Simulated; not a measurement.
# Monolayer BaBiClO₂: where in the zone the states lie

A single sheet of BaBiClO₂, cut from the crystal (space group I4mm), with relaxed atoms (a = 4.097 Å in the plane). Each panel shows, at one energy, how strongly the states near the upper side of the sheet fill the zone, whose edge is drawn. Calculated with the PBEsol functional (a plane-wave cutoff of 420 eV and 6 × 6 × 1 k-points). Energies count from the highest filled state on the mesh of k-points. The layer is polar: the vacuum levels on its two sides differ by 2.4 eV, and that field shifts the states of one face against those of the other.

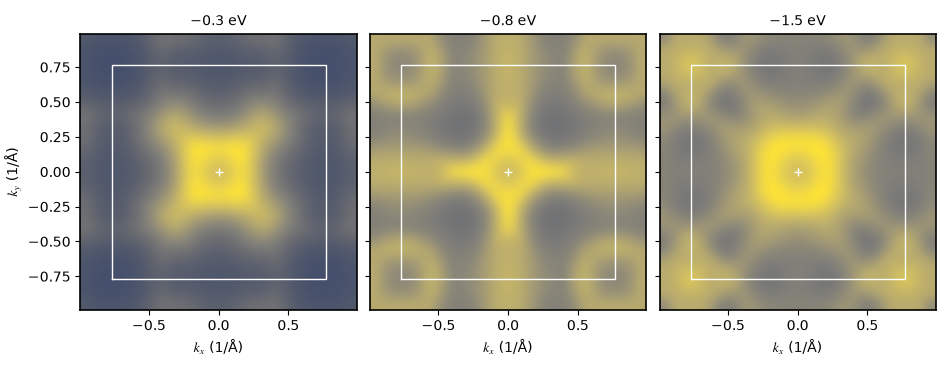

The weight is largest 0.2 1/Å from Γ for −0.3 eV, 0.3 1/Å from Γ for −0.8 eV and 0.2 1/Å from Γ for −1.5 eV.

The maps come from a grid 0.08 1/Å apart, with levels 300 meV wide and colours smoothed between the points, so contours are blurred, and faint weight can be the tail of states at nearby energies. Bright means much weight, and each panel has its own colour scale. Whether BaBiClO₂ takes this crystal structure at room conditions isn't tested here. Spin–orbit coupling is left out. It splits the 6p states of Bi by over 1 eV, so the real states there look different.

Measured cost of the runs behind these results (PBEsol, BaBiClO2, 5 atoms, k-mesh 6×6×1, cutoff 420 eV), all on 2 threads of Arm Neoverse N1, shared host:

| run | wall time |
| --- | --- |
| SCF, states at listed k-points, fields at the nuclei and DOS | 59 s |
| SCF and states at listed k-points | 91 s |
